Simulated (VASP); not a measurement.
## How U changes ZnCu

What does DFT+U do to ZnCu? The start is a cell from a database of measured crystal structures.

Program: VASP 6.6.1. Level of theory: PBE, spin-polarised from a ferromagnetic start; plane waves and PAW (Zn, Cu), in the first sound run; inputs show where later runs differ. Results are calculated unless marked as measured.

## Step 1: Starting point

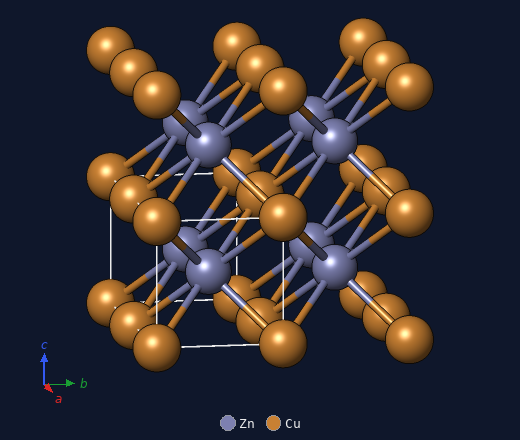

The starting structure, seen slightly off an axis (zinc blue, copper orange). 1×2×2 cells are drawn. Some periodic images of atoms are drawn too.

## Step 2: Series over U, start order fm, U 0

U penalises partly filled orbitals; repeating the run over U shows how far moments and gap depend on it.

Contents of INCAR:

```
SYSTEM = ZnCu
PREC = Accurate
ENCUT = 360
EDIFF = 1E-06
NELM = 150
ISMEAR = 0
SIGMA = 0.05
LREAL = .FALSE.
ALGO = Normal
GGA = PE
NBANDS = 32
ISPIN = 2
MAGMOM = 0 0 0.6 0.6
LASPH = .TRUE.
LMAXMIX = 4
LORBIT = 11
LWAVE = .FALSE.
LCHARG = .FALSE.
AMIX = 0.2
BMIX = 1E-04
AMIX_MAG = 0.8
BMIX_MAG = 1E-04
NEDOS = 1200
```

Contents of POSCAR:

```
ZnCu
1.0
    5.8900000000      0.0000000000      0.0000000000
    0.0000000000      2.9450000000      0.0000000000
    0.0000000000      0.0000000000      2.9450000000
Zn Cu
2 2
Direct
    0.2500000000      0.5000000000      0.5000000000
    0.7500000000      0.5000000000      0.5000000000
    0.0000000000      0.0000000000      0.0000000000
    0.5000000000      0.0000000000      0.0000000000
```

Contents of KPOINTS:

```
Automatic mesh
0
Gamma
3 6 6
0 0 0
```

Potentials, in the order of the species: Zn and Cu (PBE family, release 64).

Launch:

```sh
$ mpirun -np 1 vasp_std
```

Log:

```text
[banner, memory and clock lines left out]
running    1 mpi-ranks, on    1 nodes
 distrk:  each k-point on    1 cores,    1 groups
 distr:  one band on    1 cores,    1 groups

 POSCAR found type information on POSCAR ZnCu
 POSCAR found :  2 types and       4 ions
 LDA part: xc-table for (Slater+PW92), standard interpolation
 POSCAR, INCAR and KPOINTS ok, starting setup
 FFT: planning ... GRIDC
 FFT: planning ... GRID_SOFT
 FFT: planning ... GRID
 WAVECAR not read
 entering main loop
       N       E                     dE             d eps       ncg     rms          rms(c)
DAV:   1     0.276500661836E+03    0.27650E+03   -0.16593E+04  2688   0.188E+03
DAV:   2     0.904456669377E+01   -0.26746E+03   -0.25452E+03  2560   0.349E+02
DAV:   3    -0.117024234217E+02   -0.20747E+02   -0.20198E+02  2960   0.123E+02
DAV:   4    -0.119894582925E+02   -0.28703E+00   -0.28691E+00  2808   0.162E+01
DAV:   5    -0.119948802899E+02   -0.54220E-02   -0.54218E-02  3024   0.221E+00    0.143E+01
DAV:   6    -0.100471751505E+02    0.19477E+01   -0.61285E+00  3288   0.565E+01    0.431E+00
DAV:   7    -0.991791814011E+01    0.12926E+00   -0.76022E-01  3656   0.235E+01    0.402E+00
DAV:   8    -0.988476242687E+01    0.33156E-01   -0.82444E-02  4256   0.526E+00    0.309E+00
DAV:   9    -0.986023941436E+01    0.24523E-01   -0.26538E-02  3824   0.254E+00    0.753E-01
DAV:  10    -0.985783329405E+01    0.24061E-02   -0.62976E-03  3400   0.125E+00    0.121E-01
DAV:  11    -0.985772353689E+01    0.10976E-03   -0.48010E-04  3560   0.474E-01    0.309E-02
DAV:  12    -0.985773454321E+01   -0.11006E-04   -0.84051E-05  3432   0.119E-01    0.284E-02
DAV:  13    -0.985773209310E+01    0.24501E-05   -0.59461E-06  3048   0.233E-02    0.172E-02
DAV:  14    -0.985773016395E+01    0.19292E-05   -0.36347E-06  2352   0.312E-02    0.462E-03
DAV:  15    -0.985773019430E+01   -0.30347E-07   -0.71383E-07  1712   0.101E-02
   1 F= -.98577302E+01 E0= -.98558403E+01  d E =-.377977E-02  mag=    -0.0002
```

It took 1.7 min on 1 MPI rank of AMD EPYC 7R43, shared host; peak memory 0.12 GiB.

The logs omit lines about the potential files and the build; timing stands in the text.

OUTCAR, selected parts (step 2):

```text
ion  position               nearest neighbor table
   1  0.250  0.500  0.500-   3 2.55   4 2.55   3 2.55   4 2.55   3 2.55   4 2.55   3 2.55   4 2.55
                             2 2.94   2 2.94
   2  0.750  0.500  0.500-   3 2.55   4 2.55   3 2.55   4 2.55   3 2.55   4 2.55   3 2.55   4 2.55
                             1 2.94   1 2.94
   3  0.000  0.000  0.000-   1 2.55   2 2.55   1 2.55   2 2.55   1 2.55   2 2.55   1 2.55   2 2.55

  LATTYP: Found a simple tetragonal cell.
 ALAT       =     2.9450000000
 C/A-ratio  =     2.0000000000

 Subroutine GETGRP returns: Found 16 space group operations
 (whereof 16 operations were pure point group operations)

The static configuration has the point symmetry D_4h.

 Found     20 irreducible k-points:

   k-points           NKPTS =     20   k-points in BZ     NKDIM =     20   number of bands    NBANDS=     32

   dimension x,y,z NGX =    36 NGY =   18 NGZ =   18
   dimension x,y,z NGXF=    72 NGYF=   36 NGZF=   36

   ENCUT  =  360.0 eV  26.46 Ry    5.14 a.u.   9.11  4.56  4.56*2*pi/ulx,y,z

   NELECT =      46.0000    total number of electrons

 k-points in reciprocal lattice and weights: Automatic mesh
   0.00000000  0.00000000  0.00000000       0.009
   0.33333333  0.00000000  0.00000000       0.019
   0.00000000  0.16666667  0.00000000       0.037
   0.33333333  0.16666667  0.00000000       0.074
   0.00000000  0.33333333  0.00000000       0.037
   0.33333333  0.33333333  0.00000000       0.074
   0.00000000  0.50000000  0.00000000       0.019
   0.33333333  0.50000000  0.00000000       0.037
   0.00000000  0.16666667  0.16666667       0.037
[...]
0.00000000  0.50000000  0.50000000       0.009
   0.33333333  0.50000000  0.50000000       0.019

 average (electrostatic) potential at core
       1 -34.1925       2 -34.1925       3 -66.1918       4 -66.1918

 E-fermi :   5.5058

 spin component 1
 k-point     1 :       0.0000    0.0000    0.0000
  band No.  band energies     occupation
    ...
     19       2.7247      1.00000
     20       2.7992      1.00000
     21       2.7992      1.00000
     22       2.7992      1.00000
     23       3.5217      1.00000
     24      11.7711      0.00000
     25      11.7711      0.00000
     26      11.7711      0.00000
     27      16.8021      0.00000
     28      16.8021      0.00000
    ...

 k-point     2 :       0.3333    0.0000    0.0000
  band No.  band energies     occupation
    ...
     19       2.6472      1.00000
     20       2.6472      1.00000
     21       2.7436      1.00000
     22       2.7808      1.00000
     23       4.7942      1.00000
     24       8.5505      0.00000
     25      12.5185      0.00000
     26      12.5185      0.00000
     27      14.5522      0.00000
     28      14.5522      0.00000
    ...

 k-point     3 :       0.0000    0.1667    0.0000
  band No.  band energies     occupation
    ...
     19       2.6472      1.00000
     20       2.6472      1.00000
     21       2.7055      1.00000
     22       2.7808      1.00000
     23       3.5492      1.00000
     24       8.5505      0.00000
     25      12.5185      0.00000
     26      12.5185      0.00000
     27      13.1654      0.00000
     28      13.8116      0.00000
    ...

 k-point     4 :       0.3333    0.1667    0.0000
  band No.  band energies     occupation
    ...
     19       2.4866      1.00000
     20       2.5725      1.00000
     21       2.7215      1.00000
     22       2.7565      1.00000
     23       5.2132      1.00000
     24       8.8500      0.00000
     25       9.4978      0.00000
     26      10.9224      0.00000
     27      13.2062      0.00000
     28      15.1169      0.00000
    ...

 k-point     5 :       0.0000    0.3333    0.0000
  band No.  band energies     occupation
    ...
     20       2.6687      1.00000
     21       2.7436      1.00000
     22       3.0313      1.00000
     23       3.6124      1.00000
     24       4.7942      1.00000
     25       9.2190      0.00000
     26       9.7120      0.00000
     27      14.5522      0.00000
     28      14.5522      0.00000
     29      17.9156      0.00000
    ...

 k-point     6 :       0.3333    0.3333    0.0000
  band No.  band energies     occupation
    ...
     19       2.4263      1.00000
     20       2.5186      1.00000
     21       2.6827      1.00000
     22       2.7215      1.00000
     23       5.2132      1.00000
     24       5.5371      0.18840
     25       7.8408      0.00000
     26      10.9224      0.00000
     27      12.6936      0.00000
     28      15.1169      0.00000
    ...

  Total        1.0563771      1.0563818      1.0563818     -0.0000000      0.0000000      0.0000000
  in kB       33.1316967     33.1318446     33.1318446     -0.0000000      0.0000000      0.0000000
  external PRESSURE =      33.1317953 kB  Pullay stress =       0.0000000 kB

  energy-cutoff  :      360.00
  volume of cell :       51.08
      direct lattice vectors                 reciprocal lattice vectors
     5.890000000  0.000000000  0.000000000     0.169779287  0.000000000  0.000000000
     0.000000000  2.945000000  0.000000000     0.000000000  0.339558574  0.000000000
     0.000000000  0.000000000  2.945000000     0.000000000  0.000000000  0.339558574

 POSITION                                       TOTAL-FORCE (eV/Angst)
 -----------------------------------------------------------------------------------
      1.47250      1.47250      1.47250         0.000000      0.000000      0.000000
      4.41750      1.47250      1.47250         0.000000      0.000000      0.000000
      0.00000      0.00000      0.00000         0.000000      0.000000      0.000000
      2.94500      0.00000      0.00000        -0.000000     -0.000000     -0.000000
 -----------------------------------------------------------------------------------
    total drift:                                0.000000     -0.000000     -0.000000

  FREE ENERGIE OF THE ION-ELECTRON SYSTEM (eV)
  ---------------------------------------------------
  free  energy   TOTEN  =        -9.8577301943 eV

  energy  without entropy=       -9.8539504210  energy(sigma->0) =       -9.85584031

 total charge
# of ion       s       p       d       tot
------------------------------------------
    1        0.587   0.517   9.736  10.839
    2        0.587   0.517   9.736  10.839
    3        0.432   0.380   9.173   9.985
    4        0.432   0.380   9.173   9.985
--------------------------------------------------
tot          2.037   1.794  37.817  41.649

 magnetization (x)
# of ion       s       p       d       tot
------------------------------------------
    1       -0.000  -0.000  -0.000  -0.000
    2       -0.000  -0.000  -0.000  -0.000
    3       -0.000  -0.000  -0.000  -0.000
    4       -0.000  -0.000  -0.000  -0.000
--------------------------------------------------
tot         -0.000  -0.000  -0.000  -0.000

[... 6 further parts left out ...]
```

The k-mesh is coarse for a metal.

Numbers from this step:

| Property | Result |
| --- | --- |
| electronic cycles | 15 |
| electrons | 46 |
| free energy (TOTEN) | -9.858 eV |
| energy at zero smearing | -9.856 eV |
| Fermi energy | 5.506 eV |
| metallic | yes |

The spin moment in the PAW sphere vanishes on all atoms.

Energy at zero smearing: -9.85584 eV.

## Step 3: Series over U, start order AFM, U 0

This step: PBE, spin-polarised from an antiferromagnetic start; plane waves and PAW (Zn, Cu) (VASP 6.6.1).

Changes to INCAR since step 2:

```diff
@@ -12,3 +12,3 @@
 ISPIN = 2
-MAGMOM = 0 0 0.6 0.6
+MAGMOM = 0 0 0.6 -0.6
 LASPH = .TRUE.
```

POSCAR is that of step 2.

KPOINTS is that of step 2.

Launch:

```sh
$ mpirun -np 1 vasp_std
```

Log:

```text
[... set-up lines as in an earlier step ...]
 entering main loop
       N       E                     dE             d eps       ncg     rms          rms(c)
DAV:   1     0.276092750089E+03    0.27609E+03   -0.16846E+04  2696   0.191E+03
DAV:   2     0.899911202500E+01   -0.26709E+03   -0.25429E+03  2560   0.349E+02
DAV:   3    -0.116967596220E+02   -0.20696E+02   -0.20075E+02  2976   0.122E+02
DAV:   4    -0.119860309017E+02   -0.28927E+00   -0.28917E+00  2792   0.162E+01
DAV:   5    -0.119914881515E+02   -0.54572E-02   -0.54570E-02  3056   0.222E+00    0.145E+01
DAV:   6    -0.100493286906E+02    0.19422E+01   -0.62773E+00  3224   0.570E+01    0.422E+00
DAV:   7    -0.991769184263E+01    0.13164E+00   -0.77632E-01  3632   0.240E+01    0.401E+00
DAV:   8    -0.988514441962E+01    0.32547E-01   -0.91331E-02  4472   0.556E+00    0.307E+00
DAV:   9    -0.986063031521E+01    0.24514E-01   -0.24889E-02  3664   0.256E+00    0.800E-01
DAV:  10    -0.985803368405E+01    0.25966E-02   -0.48650E-03  3512   0.107E+00    0.213E-01
DAV:  11    -0.985774296454E+01    0.29072E-03   -0.10885E-03  3280   0.677E-01    0.384E-02
DAV:  12    -0.985774481095E+01   -0.18464E-05   -0.18150E-04  4096   0.365E-01    0.476E-02
DAV:  13    -0.985773245910E+01    0.12352E-04   -0.20636E-05  3080   0.788E-02    0.138E-02
DAV:  14    -0.985773004467E+01    0.24144E-05   -0.62104E-06  3064   0.687E-02    0.224E-03
DAV:  15    -0.985773012435E+01   -0.79681E-07   -0.11499E-06  1928   0.870E-03
   1 F= -.98577301E+01 E0= -.98558389E+01  d E =-.378251E-02  mag=    -0.0000
```

The job ended after 98 s (1 MPI rank; peak memory 0.11 GiB).

From OUTCAR (step 3):

```text
The static configuration has the point symmetry D_4h.

 Found     20 irreducible k-points:

   NELECT =      46.0000    total number of electrons

 E-fermi :   5.5059

 spin component 1
 k-point     1 :       0.0000    0.0000    0.0000
  band No.  band energies     occupation
    ...
     19       2.7250      1.00000
     20       2.7996      1.00000
     21       2.7996      1.00000
     22       2.7996      1.00000
     23       3.5220      1.00000
     24      11.7711      0.00000
     25      11.7711      0.00000
     26      11.7711      0.00000
     27      16.8021      0.00000
     28      16.8021      0.00000
    ...

 k-point     2 :       0.3333    0.0000    0.0000
  band No.  band energies     occupation
    ...
     19       2.6476      1.00000
     20       2.6476      1.00000
     21       2.7440      1.00000
     22       2.7812      1.00000
     23       4.7943      1.00000
     24       8.5505      0.00000
     25      12.5185      0.00000
     26      12.5185      0.00000
     27      14.5522      0.00000
     28      14.5522      0.00000
    ...

 k-point     3 :       0.0000    0.1667    0.0000
  band No.  band energies     occupation
    ...
     19       2.6476      1.00000
     20       2.6476      1.00000
     21       2.7058      1.00000
     22       2.7812      1.00000
     23       3.5495      1.00000
     24       8.5505      0.00000
     25      12.5185      0.00000
     26      12.5185      0.00000
     27      13.1654      0.00000
     28      13.8117      0.00000
    ...

 k-point     4 :       0.3333    0.1667    0.0000
  band No.  band energies     occupation
    ...
     19       2.4869      1.00000
     20       2.5728      1.00000
     21       2.7218      1.00000
     22       2.7568      1.00000
     23       5.2133      1.00000
     24       8.8500      0.00000
     25       9.4978      0.00000
     26      10.9224      0.00000
     27      13.2062      0.00000
     28      15.1169      0.00000
    ...

  Total        1.0291005      1.0291823      1.0291823      0.0000000      0.0000000      0.0000000
  in kB       32.2762074     32.2787730     32.2787730      0.0000000      0.0000000      0.0000000
  external PRESSURE =      32.2779178 kB  Pullay stress =       0.0000000 kB

 POSITION                                       TOTAL-FORCE (eV/Angst)
 -----------------------------------------------------------------------------------
      1.47250      1.47250      1.47250         0.000000     -0.000000     -0.000000
      4.41750      1.47250      1.47250         0.000000     -0.000000     -0.000000
      0.00000      0.00000      0.00000        -0.000000     -0.000000     -0.000000
      2.94500      0.00000      0.00000        -0.000000      0.000000      0.000000
 -----------------------------------------------------------------------------------
    total drift:                                0.000000     -0.000000     -0.000000

  FREE ENERGIE OF THE ION-ELECTRON SYSTEM (eV)
  ---------------------------------------------------
  free  energy   TOTEN  =        -9.8577301243 eV

  energy  without entropy=       -9.8539476110  energy(sigma->0) =       -9.85583887

 total charge
# of ion       s       p       d       tot
------------------------------------------
    1        0.587   0.517   9.736  10.839
    2        0.587   0.517   9.736  10.839
    3        0.432   0.380   9.173   9.985
    4        0.432   0.380   9.173   9.985
--------------------------------------------------
tot          2.037   1.795  37.817  41.649

 magnetization (x)
# of ion       s       p       d       tot
------------------------------------------
    1        0.000   0.000   0.000   0.000
    2        0.000   0.000   0.000   0.000
    3        0.000   0.000  -0.000  -0.000
    4       -0.000  -0.000   0.000   0.000
--------------------------------------------------
tot          0.000   0.000   0.000   0.000

[... 8 parts as in an earlier step ...]

[... 4 further parts left out ...]
```

This step gave:

| Quantity | Value |
| --- | --- |
| DOS at the Fermi level | 3.428 states/eV/cell |

The density of states has structure finer than the step of the table below, so its rows give means over 1 eV, whole bins alone (the curve runs from -11.6 to 7.90 eV). Peaks (eV: height): total -7.4: 33.5, -3.5: 21.3, -3.1: 24.0, -2.9: 24.1; Zn s -5.1: 1.02, 2.6: 1.36, 4.0: 1.04, 5.1: 0.946; Zn p 4.0: 1.32, 5.4: 1.45, 5.8: 0.954, 7.7: 1.28; Zn d -7.4: 30.2; Cu s -7.9: 0.670, 2.6: 0.717, 4.6: 1.11, 6.3: 0.787.

Means over bins of 0.072 eV. Density of states against energy, zero at the Fermi level; means over each step; values in states/eV/cell:

```
energy (eV)  total    Zn s     Zn p    Zn d    Cu s     Cu p     Cu d
        -11      0       0        0       0       0        0        0
        -10  0.130  0.0404  0.00132  2.6e-4  0.0307  0.00127        0
         -9  0.418   0.118   0.0117  0.0138  0.0874   0.0110  0.00136
         -8   7.08   0.230   0.0538    5.64   0.221   0.0776    0.130
         -7   13.9   0.127   0.0565    12.7  0.0587   0.0773    0.223
         -6  0.723   0.133   0.0506   0.127  0.0612   0.0428   0.0823
         -5   2.12   0.326    0.112   0.284  0.0862   0.0920    0.715
         -4   5.19  0.0459    0.242   0.221  0.0861   0.0770     3.87
         -3   12.8  0.0199    0.149   0.316  0.0346   0.0860     11.6
         -2   1.84  0.0467    0.130  0.0453  0.0681    0.109     1.15
         -1  0.883  0.0203    0.111  0.0412  0.0584   0.0882    0.343
          0   1.56   0.100    0.224  0.0796   0.109    0.183    0.418
          1  0.449       0   0.0993  0.0220       0   0.0833   0.0839
          2  0.817   0.131   0.0532  0.0691   0.125   0.0505    0.170
          3   1.25   0.145    0.172  0.0867   0.119    0.147    0.185
          4   1.66   0.283    0.233   0.103   0.136    0.168    0.218
          5   1.48   0.171    0.222   0.110   0.175    0.162    0.148
          6   1.44  0.0853    0.232   0.111   0.172    0.218    0.119
          7   1.02  0.0967    0.222  0.0603  0.0437    0.161   0.0728
```

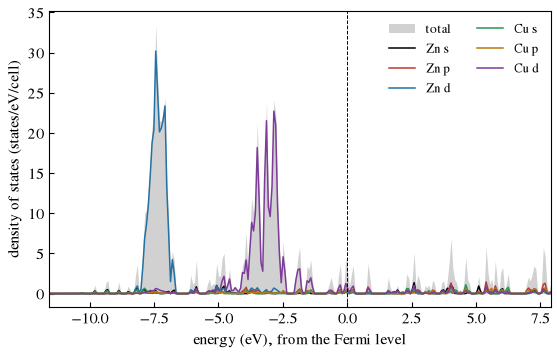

Density of states, plotted against energy.

Energy at zero smearing: -9.85584 eV.

(Continued in part 2 of 3.)

[Lines on the potential files, build, host, timing and source positions are cut from VASP's logs without a mark.]

[Logs are printed without paths, hosts, clocks, repeated set-up lines and the standing remarks that a program may print on its own settings, such as how far it seeks lower states.]

[Hosts, paths, dates, database ids (printed as entryN), source tags and the programs' standing remarks are cut or masked in the printed files.]

[Runs that stopped without an error message from VASP are left out.]

[In band tables of VASP the shares of atoms and orbitals are scaled to a sum of 1 inside the atoms' spheres.]
